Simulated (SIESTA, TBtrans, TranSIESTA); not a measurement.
## point contact of two Pt(111) tips, apexes (Pt and Pt) 3.16 Å apart as built, 3 x 3 cell (relaxed at zero bias, lead layers held): electron transport

The experiment to be met: the conductance histogram of clean platinum break junctions at 4.2 K has a large peak at 1.4 to 1.8 G0, from contacts of one atom (Measurement of the conductance of a hydrogen molecule (2002), arXiv cond-mat/0208407). Which level of theory is enough for the transmission of point contact of two Pt(111) tips, apexes (Pt and Pt) 3.16 Å apart as built, 3 x 3 cell (relaxed at zero bias, lead layers held)? The current runs along the third cell vector; the first and last atoms are layers of the leads.

Method: PBE, numerical atomic orbitals (SZP), PseudoDojo norm-conserving files converted to PSML; other levels are named step by step, in the first sound run; inputs show where later runs differ, in SIESTA 5.4.2, TBtrans 5.4.2 and TranSIESTA 5.4.2.

## Step 1: Set-up

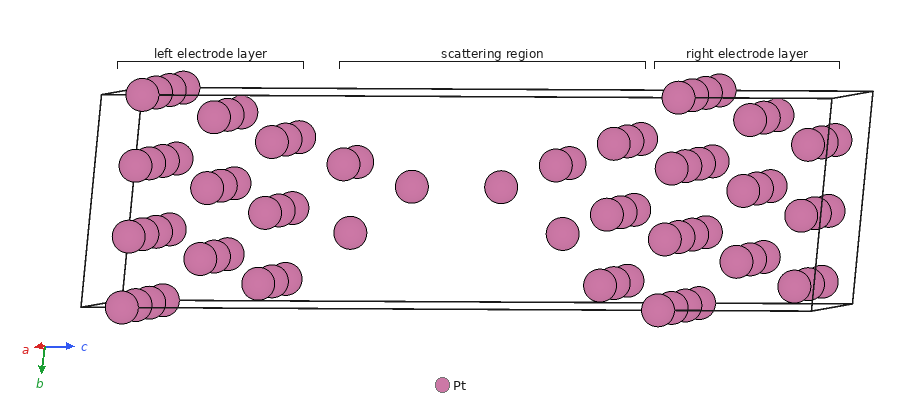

Start, viewed from the side, with the c axis across the page; platinum pink. Some periodic images of atoms are drawn too.

The cell holds 71 atoms: 71 Pt. Its edges and angles: a = 8.422 Å, b = 8.422 Å, c = 25.852 Å, α = 90.0°, β = 90.0°, γ = 60.0°. Regions: left electrode layer, 27 atoms (27 Pt); scattering region, 17 atoms (17 Pt); right electrode layer, 27 atoms (27 Pt). The structure's axis is c.

## Step 2: Relaxing the channel

Contact distances set the coupling to the leads, so they are relaxed before any transport step; the lead layers are held so that they stay copies of the electrode cell.

The input, RELAX.fdf:

```
SystemLabel RELAX
NumberOfAtoms 71
NumberOfSpecies 1
%block ChemicalSpeciesLabel
  1 78 Pt
%endblock ChemicalSpeciesLabel
LatticeConstant 1.0 Ang
%block LatticeVectors
  8.421642 0.000000 0.000000
  4.210821 7.293356 0.000000
  0.000000 0.000000 25.851598
%endblock LatticeVectors
AtomicCoordinatesFormat Ang
%block AtomicCoordinatesAndAtomicSpecies
  0.000000 0.000000 1.146040 1
  1.403607 2.431119 1.146040 1
  2.807214 4.862237 1.146040 1
  2.807214 0.000000 1.146040 1
  4.210821 2.431119 1.146040 1
  5.614428 4.862237 1.146040 1
  5.614428 0.000000 1.146040 1
  7.018035 2.431119 1.146040 1
  8.421642 4.862237 1.146040 1
  1.403607 0.810373 3.438121 1
  2.807214 3.241491 3.438121 1
  4.210821 5.672610 3.438121 1
  4.210821 0.810373 3.438121 1
  5.614428 3.241491 3.438121 1
  7.018035 5.672610 3.438121 1
  7.018035 0.810373 3.438121 1
  8.421642 3.241491 3.438121 1
  9.825249 5.672610 3.438121 1
  2.807214 1.620746 5.730201 1
  4.210821 4.051864 5.730201 1
  5.614428 6.482983 5.730201 1
  5.614428 1.620746 5.730201 1
  7.018035 4.051864 5.730201 1
  8.421642 6.482983 5.730201 1
  8.421642 1.620746 5.730201 1
  9.825249 4.051864 5.730201 1
  11.228856 6.482983 5.730201 1
  4.210821 2.431119 8.022282 1
  5.614428 4.862237 8.022282 1
  7.018035 2.431119 8.022282 1
  5.614428 3.241491 10.199759 1
  5.614428 3.241491 13.359759 1
  4.210821 2.431119 15.537235 1
  5.614428 4.862237 15.537235 1
  7.018035 2.431119 15.537235 1
  2.807214 1.620746 17.829316 1
  4.210821 4.051864 17.829316 1
  5.614428 6.482983 17.829316 1
  5.614428 1.620746 17.829316 1
  7.018035 4.051864 17.829316 1
  8.421642 6.482983 17.829316 1
  8.421642 1.620746 17.829316 1
  9.825249 4.051864 17.829316 1
  11.228856 6.482983 17.829316 1
  0.000000 0.000000 20.121396 1
  1.403607 2.431119 20.121396 1
  2.807214 4.862237 20.121396 1
  2.807214 0.000000 20.121396 1
  4.210821 2.431119 20.121396 1
  5.614428 4.862237 20.121396 1
  5.614428 0.000000 20.121396 1
  7.018035 2.431119 20.121396 1
  8.421642 4.862237 20.121396 1
  1.403607 0.810373 22.413477 1
  2.807214 3.241491 22.413477 1
  4.210821 5.672610 22.413477 1
  4.210821 0.810373 22.413477 1
  5.614428 3.241491 22.413477 1
  7.018035 5.672610 22.413477 1
  7.018035 0.810373 22.413477 1
  8.421642 3.241491 22.413477 1
  9.825249 5.672610 22.413477 1
  2.807214 1.620746 24.705557 1
  4.210821 4.051864 24.705557 1
  5.614428 6.482983 24.705557 1
  5.614428 1.620746 24.705557 1
  7.018035 4.051864 24.705557 1
  8.421642 6.482983 24.705557 1
  8.421642 1.620746 24.705557 1
  9.825249 4.051864 24.705557 1
  11.228856 6.482983 24.705557 1
%endblock AtomicCoordinatesAndAtomicSpecies
XC.Functional GGA
XC.Authors PBE
PAO.BasisSize SZP
PAO.EnergyShift 0.01 Ry
PAO.SplitNorm 0.15
Mesh.Cutoff 300 Ry
ElectronicTemperature 800 K
Spin non-polarized
MaxSCFIterations 100
SCF.MustConverge false
SCF.DM.Tolerance 0.0002
SCF.H.Tolerance 0.002 eV
SCF.Mixer.Method Pulay
SCF.Mixer.Weight 0.05
SCF.Mixer.History 10
WriteMullikenPop 1
%block kgrid.MonkhorstPack
  4 0 0 0.0
  0 4 0 0.0
  0 0 2 0.0
%endblock kgrid.MonkhorstPack
MD.TypeOfRun Broyden
MD.Steps 30
MD.MaxForceTol 0.05 eV/Ang
MD.MaxDispl 0.15 Ang
Geometry.Must.Converge false
WriteForces true
WriteMDXmol true
%block Geometry.Constraints
  atom [1 -- 27]
  atom [36 -- 71]
%endblock Geometry.Constraints
```

Started as:

```bash
> OMP_NUM_THREADS=1 mpirun -n 8 siesta RELAX.fdf > relax.out
```

What it wrote:

```text
[set-up: chosen lines alone; mixer, timer, moment and ruler lines and repeats of a warning are left out throughout]
                           *  WELCOME TO SIESTA  *
reinit: Reading from file RELAX.fdf
reinit: System Label: RELAX
Semicore shell(s) with  8 electrons included in the valence for Pt
%block PAO.Basis                 # Define Basis set
# WARNING: This information might be incomplete!
Pt                    5                    # Species label, number of l-shells
 n=5   0   1                         # n, l, Nzeta
   2.496
   1.000
 n=6   0   1                         # n, l, Nzeta
   6.393
   1.000
 n=5   1   1                         # n, l, Nzeta
   2.949
   1.000
 n=6   1   1                         # n, l, Nzeta
   6.393
   1.000
 n=5   2   1                         # n, l, Nzeta
   4.859
   1.000
%endblock PAO.Basis
siesta: System type = bulk
initatomlists: Number of atoms, orbitals, and projectors:     71   923  2272
redata: Spin configuration                          = none
redata: Mesh Cutoff                                 =   300.0000 Ry
redata: Max. number of SCF Iter                     =      100
Total number of electrons:  1278.000000
siesta: k-grid: Number of k-points = 23
  [ 1 -- 27 ]
  [ 36 -- 71 ]
                        Begin Broyden opt. move =      0
Attempting to read DM from file... Failed...
InitMesh: MESH = 80 x 80 x 270 = 1728000
InitMesh: Mesh cutoff (required, used) =   300.000   301.477 Ry
[...]
iscf     Eharris(eV)        E_KS(eV)     FreeEng(eV)     dDmax    Ef(eV) dHmax(eV)
   scf:    1  -248683.236628  -251001.970709  -251003.606752  0.683087  0.258737 99.031428
   scf:    2  -195648.895251  -235955.705380  -235956.423240  1.839860 -0.208916406.506120
   scf:    3  -251663.319701  -252008.940409  -252010.887728  1.777068 -0.432213 23.071707
   scf:    4  -251888.175355  -251952.495143  -251954.394452  0.034007 -0.389725 28.209569
   scf:    5  -251825.152880  -251947.035927  -251948.987538  0.114290 -0.598567 47.750338
   scf:    6  -251580.740963  -252009.935066  -252011.888698  0.547594 -1.399554 31.475604
   scf:    7  -250357.124138  -251527.153071  -251528.990356  0.598474 -1.886092 83.320629
   scf:    8  -251751.492947  -252129.422555  -252131.587540  0.295417 -2.217724 20.651167
   scf:    9  -252047.357268  -252153.757985  -252155.960130  0.242810 -2.641856 17.769452
   scf:   10  -252136.450067  -252147.860055  -252150.066970  0.107054 -2.837016 20.079839
   scf:   11  -252098.319356  -252170.009481  -252172.221531  0.082707 -2.888366 11.675422
   scf:   12  -252168.009878  -252182.919323  -252185.162966  0.051541 -2.913140  4.830827
[... 125 or more further cycles, with the geometry moves between them ...]
   scf:    2  -246928.577788  -250437.213962  -250438.953712  0.671188 -2.972878142.744921
   scf:    3  -252195.096884  -252186.975686  -252189.239414  0.665015 -2.931938  1.237365
   scf:    4  -252187.090074  -252187.126725  -252189.391415  0.006441 -2.930940  0.259645
   scf:    5  -252187.135903  -252187.134629  -252189.399280  0.002112 -2.930692  0.057630
   scf:    6  -252187.134742  -252187.134903  -252189.399596  0.000185 -2.930585  0.016731
   scf:    7  -252187.134897  -252187.134935  -252189.399631  0.000245 -2.930556  0.017455
   scf:    8  -252187.134866  -252187.134926  -252189.399642  0.000112 -2.930461  0.014525
   scf:    9  -252187.134838  -252187.134894  -252189.399667  0.000100 -2.930248  0.007081
   scf:   10  -252187.134757  -252187.134829  -252189.399675  0.000078 -2.930030  0.004091
   scf:   11  -252187.134777  -252187.134804  -252189.399677  0.000041 -2.929983  0.002883
   scf:   12  -252187.134776  -252187.134791  -252189.399678  0.000017 -2.929983  0.002343
   scf:   13  -252187.134754  -252187.134772  -252189.399678  0.000029 -2.930012  0.001322
SCF Convergence by DM+H criterion
max |DM_out - DM_in|         :     0.0000294724
max |H_out - H_in|      (eV) :     0.0013217234
SCF cycle converged after 13 iterations
[...]
siesta: E_KS(eV) =          -252187.1348
[...]
Max    0.029600    constrained
[...]
outcoor: Relaxed atomic coordinates (Ang):
[...]
siesta: Final energy (eV):
siesta:  Band Struct. =  -42372.770907
siesta:       Kinetic =   71782.541012
siesta:       Hartree =  460719.871985
siesta:         Edftu =       0.000000
siesta:       Eso     =       0.000000
siesta:    Ext. field =       0.000000
siesta:         Exch. =  -43062.351579
siesta:         Corr. =   -2772.990467
siesta:     Bulk bias =       0.000000
siesta:   Exch.-corr. =  -45835.342047
siesta:  Ion-electron =-1002763.792020
siesta:       Ion-ion =  263909.586297
siesta:       Ekinion =       0.000000
siesta: D3 dispersion =       0.000000
siesta:         Total = -252187.134772
siesta:         Fermi =      -2.930012
[...]
WARNING: BASIS_ENTHALPY and BASIS_HARRIS_ENTHALPY files are deprecated. They will be removed in future releases.
[...]
Job completed
Job completed
```

Wall time 3.2 h (8 MPI ranks of Arm Neoverse N1, shared host); peak memory 2 GiB.

The steps of the relaxation:

```tsv
step	energy less that of the first step (eV)
1	0.0000
3	-0.5245
4	-0.5356
6	1.0601
8	-0.1403
9	-0.7709
11	-0.7450
13	-0.8769
14	-0.8991
16	-0.9051
```

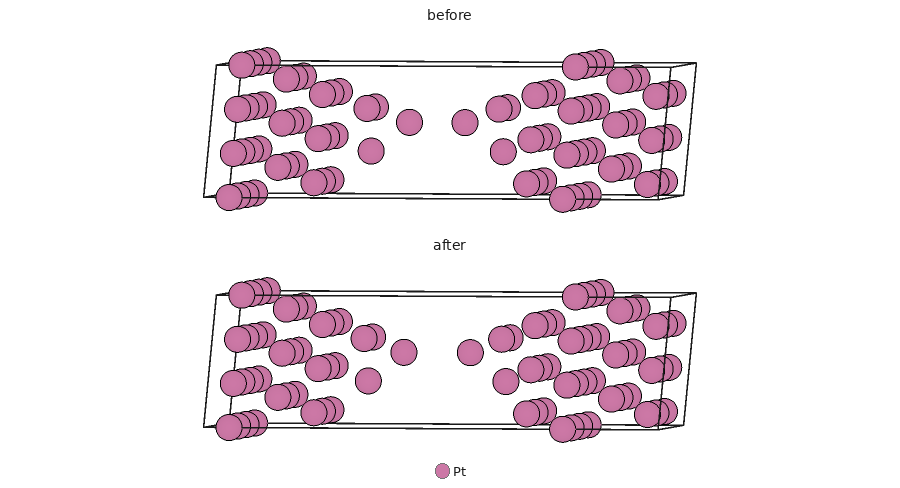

The structure before and after the relaxation, drawn at the same scale.

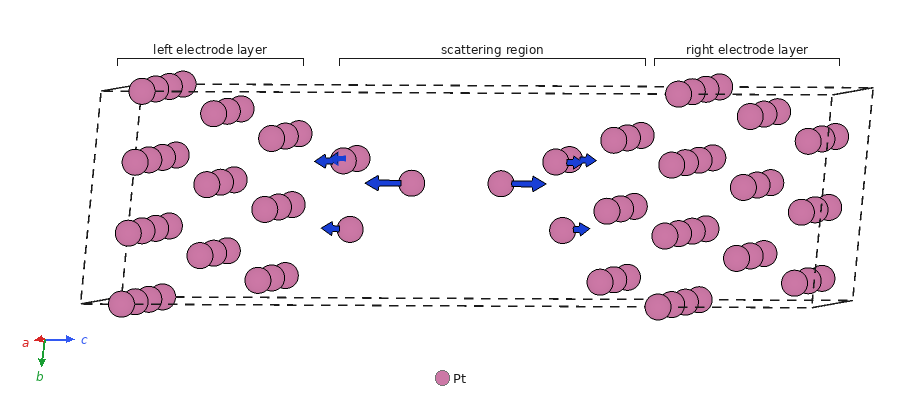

Displacements in the relaxation, exaggerated; the longest in the cell stands for 0.31 Å. Some periodic images of atoms are drawn too.

The atoms that moved most (Å):

```tsv
atom	dx	dy	dz	length
Pt31	0.002	0.001	-0.315	0.315
Pt32	0.000	0.000	0.302	0.302
Pt29	0.001	-0.006	-0.162	0.163
Pt30	-0.005	0.004	-0.162	0.163
Pt28	0.008	0.005	-0.162	0.162
Pt33	0.009	0.005	0.147	0.147
Pt34	-0.001	-0.011	0.147	0.147
Pt35	-0.010	0.004	0.147	0.147
```

This step gave:

```
free energy                            : -252189.3997 eV
Fermi energy                           : -2.930 eV
orbitals                               : 923
largest force component on a free atom : 0.0296 eV/Å
geometry steps                         : 17
```

The path lists 10 of the run's 17 geometries, picked evenly, with step numbers rebuilt afterwards that can be off by one. From the first geometry to the last the energy changes by -0.908 eV.

## Step 3: One principal layer of the lead

This step: PBE, numerical atomic orbitals (SZP), PseudoDojo norm-conserving files converted to PSML; periodic bulk run (SIESTA 5.4.2).

System of this step: principal layer of the lead. The cell holds 27 atoms: 27 Pt. Its edges and angles: a = 8.422 Å, b = 8.422 Å, c = 6.876 Å, α = 90.0°, β = 90.0°, γ = 60.0°. The structure's axis is c.

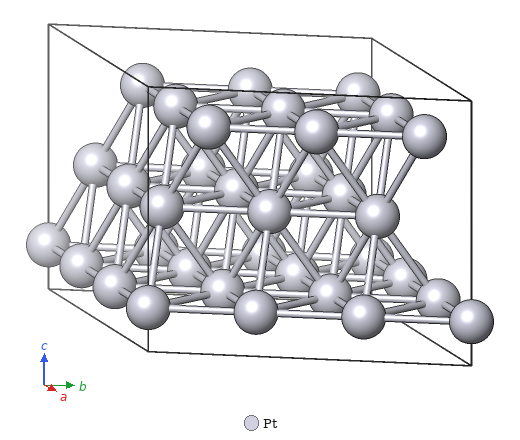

The cell of this step (platinum light grey). Some periodic images of atoms are drawn too.

The half-infinite leads enter through self-energies, which come from the Hamiltonian of one bulk principal layer. This run also gives the lead's Fermi level, to which the junction is matched.

The input, ELEC.fdf:

```
SystemLabel ELEC
NumberOfAtoms 27
NumberOfSpecies 1
%block ChemicalSpeciesLabel
  1 78 Pt
%endblock ChemicalSpeciesLabel
LatticeConstant 1.0 Ang
%block LatticeVectors
  8.421642 0.000000 0.000000
  4.210821 7.293356 0.000000
  0.000000 0.000000 6.876242
%endblock LatticeVectors
AtomicCoordinatesFormat Ang
%block AtomicCoordinatesAndAtomicSpecies
  0.000000 0.000000 1.146040 1
  1.403607 2.431119 1.146040 1
  2.807214 4.862237 1.146040 1
  2.807214 0.000000 1.146040 1
  4.210821 2.431119 1.146040 1
  5.614428 4.862237 1.146040 1
  5.614428 0.000000 1.146040 1
  7.018035 2.431119 1.146040 1
  8.421642 4.862237 1.146040 1
  1.403607 0.810373 3.438121 1
  2.807214 3.241491 3.438121 1
  4.210821 5.672610 3.438121 1
  4.210821 0.810373 3.438121 1
  5.614428 3.241491 3.438121 1
  7.018035 5.672610 3.438121 1
  7.018035 0.810373 3.438121 1
  8.421642 3.241491 3.438121 1
  9.825249 5.672610 3.438121 1
  2.807214 1.620746 5.730201 1
  4.210821 4.051864 5.730201 1
  5.614428 6.482983 5.730201 1
  5.614428 1.620746 5.730201 1
  7.018035 4.051864 5.730201 1
  8.421642 6.482983 5.730201 1
  8.421642 1.620746 5.730201 1
  9.825249 4.051864 5.730201 1
  11.228856 6.482983 5.730201 1
%endblock AtomicCoordinatesAndAtomicSpecies
XC.Functional GGA
XC.Authors PBE
PAO.BasisSize SZP
PAO.EnergyShift 0.01 Ry
PAO.SplitNorm 0.15
Mesh.Cutoff 300 Ry
ElectronicTemperature 300 K
Spin non-polarized
MaxSCFIterations 200
SCF.MustConverge true
SCF.DM.Tolerance 0.0001
SCF.H.Tolerance 0.001 eV
SCF.Mixer.Method Pulay
SCF.Mixer.Weight 0.05
SCF.Mixer.History 10
WriteMullikenPop 1
%block kgrid.MonkhorstPack
  4 0 0 0.0
  0 4 0 0.0
  0 0 14 0.0
%endblock kgrid.MonkhorstPack
Diag.ParallelOverK true
TS.HS.Save true
TS.DE.Save true
```

Started as:

```bash
> OMP_NUM_THREADS=1 mpirun -n 8 siesta ELEC.fdf > periodic.lead.out
```

What it wrote:

```text
[set-up: chosen lines alone; mixer, timer, moment and ruler lines and repeats of a warning are left out throughout]
                           *  WELCOME TO SIESTA  *
reinit: Reading from file ELEC.fdf
reinit: System Label: ELEC
Semicore shell(s) with  8 electrons included in the valence for Pt
%block PAO.Basis                 # Define Basis set
# WARNING: This information might be incomplete!
Pt                    5                    # Species label, number of l-shells
 n=5   0   1                         # n, l, Nzeta
   2.496
   1.000
 n=6   0   1                         # n, l, Nzeta
   6.393
   1.000
 n=5   1   1                         # n, l, Nzeta
   2.949
   1.000
 n=6   1   1                         # n, l, Nzeta
   6.393
   1.000
 n=5   2   1                         # n, l, Nzeta
   4.859
   1.000
%endblock PAO.Basis
siesta: System type = bulk
initatomlists: Number of atoms, orbitals, and projectors:     27   351   864
redata: Spin configuration                          = none
redata: Mesh Cutoff                                 =   300.0000 Ry
redata: Max. number of SCF Iter                     =      200
Total number of electrons:   486.000000
siesta: k-grid: Number of k-points = 124
Attempting to read DM from file... Failed...
InitMesh: MESH = 80 x 80 x 72 = 460800
InitMesh: Mesh cutoff (required, used) =   300.000   303.015 Ry
[...]
iscf     Eharris(eV)        E_KS(eV)     FreeEng(eV)     dDmax    Ef(eV) dHmax(eV)
   scf:    1   -95847.250513   -95884.187474   -95884.294668  0.682779  0.491974  7.731601
   scf:    2   -95892.651074   -95888.452226   -95888.560196  0.016377  0.281401  7.122550
   scf:    3   -95926.627249   -95912.641841   -95912.770534  0.147823 -2.203333  0.174593
   scf:    4   -95912.542593   -95912.625992   -95912.753660  0.010540 -2.019151  0.386237
   scf:    5   -95912.710858   -95912.673244   -95912.801520  0.005501 -2.117730  0.116549
   scf:    6   -95912.681355   -95912.677812   -95912.806251  0.001598 -2.146819  0.033650
   scf:    7   -95912.677217   -95912.677526   -95912.805951  0.000425 -2.143097  0.043809
   scf:    8   -95912.678574   -95912.678174   -95912.806699  0.001160 -2.157025  0.007678
   scf:    9   -95912.677921   -95912.678071   -95912.806550  0.000657 -2.151346  0.020659
   scf:   10   -95912.678209   -95912.678143   -95912.806637  0.000178 -2.153508  0.014966
   scf:   11   -95912.678147   -95912.678145   -95912.806638  0.000019 -2.153530  0.014880
   scf:   12   -95912.678240   -95912.678211   -95912.806732  0.000264 -2.159129  0.000066
   scf:   13   -95912.678211   -95912.678211   -95912.806732  0.000004 -2.159081  0.000081
SCF Convergence by DM+H criterion
max |DM_out - DM_in|         :     0.0000039556
max |H_out - H_in|      (eV) :     0.0000805281
SCF cycle converged after 13 iterations
[...]
siesta: E_KS(eV) =           -95912.6782
[...]
Max    0.015251    constrained
[...]
siesta: Final energy (eV):
siesta:  Band Struct. =  -15826.582616
siesta:       Kinetic =   27271.343775
siesta:       Hartree =   14297.317795
siesta:         Edftu =       0.000000
siesta:       Eso     =       0.000000
siesta:    Ext. field =       0.000000
siesta:         Exch. =  -16374.890712
siesta:         Corr. =   -1059.540729
siesta:     Bulk bias =       0.000000
siesta:   Exch.-corr. =  -17434.431442
siesta:  Ion-electron =  -59200.002669
siesta:       Ion-ion =  -60846.905670
siesta:       Ekinion =       0.000000
siesta: D3 dispersion =       0.000000
siesta:         Total =  -95912.678211
siesta:         Fermi =      -2.159081
[...]
WARNING: BASIS_ENTHALPY and BASIS_HARRIS_ENTHALPY files are deprecated. They will be removed in future releases.
[...]
Mulliken Atomic Populations:
Atom #   charge [q] valence [e]  Species
     1     0.000065   17.999935  Pt
     2    -0.000026   18.000026  Pt
     3    -0.000026   18.000026  Pt
     4    -0.000026   18.000026  Pt
     5     0.000050   17.999950  Pt
     6    -0.000026   18.000026  Pt
     7    -0.000026   18.000026  Pt
     8    -0.000026   18.000026  Pt
     9     0.000050   17.999950  Pt
    10     0.000004   17.999996  Pt
    11    -0.000007   18.000007  Pt
    12     0.000005   17.999995  Pt
    13    -0.000006   18.000006  Pt
    14    -0.000007   18.000007  Pt
    15     0.000001   17.999999  Pt
    16     0.000004   17.999996  Pt
    17     0.000001   17.999999  Pt
    18     0.000001   17.999999  Pt
    19     0.000001   17.999999  Pt
    20     0.000001   17.999999  Pt
    21     0.000005   17.999995  Pt
    22     0.000001   17.999999  Pt
    23    -0.000007   18.000007  Pt
    24    -0.000006   18.000006  Pt
    25     0.000004   17.999996  Pt
    26    -0.000007   18.000007  Pt
    27     0.000005   17.999995  Pt
--------------------
 Total    -0.000000
[...]
Job completed
Job completed
```

It took 92 s on 8 MPI ranks; peak memory 1.6 GiB.

This step gave:

```yaml
free_energy: -95912.8067 eV
fermi_energy: -2.159 eV
orbitals: 351
largest_coupling_past_the_next_principal_layer: 0 eV
```

SIESTA lists orbital radii in bohr. The longest on the lead's atoms, 6.39 bohr, is 3.38 Å, so two such orbitals overlap up to 6.77 Å; the nearest atoms of layers two apart are 9.31 Å apart. The projectors of the pseudopotentials let the Hamiltonian reach a little farther than the overlap.

The open system couples each principal layer to its neighbours alone. The stored Hamiltonian has no element past the next layer.

(Part 1 of 4 ends here.)

[Logs are printed without paths, hosts, clocks, repeated set-up lines and the standing remarks that a program may print on its own settings, such as how far it seeks lower states.]

[Hosts, paths, dates, database ids (printed as entryN), source tags and the programs' standing remarks are cut or masked in the printed files.]

[The hand estimate by Mott's formula is printed only where it lies within 25 % of the full integral.]
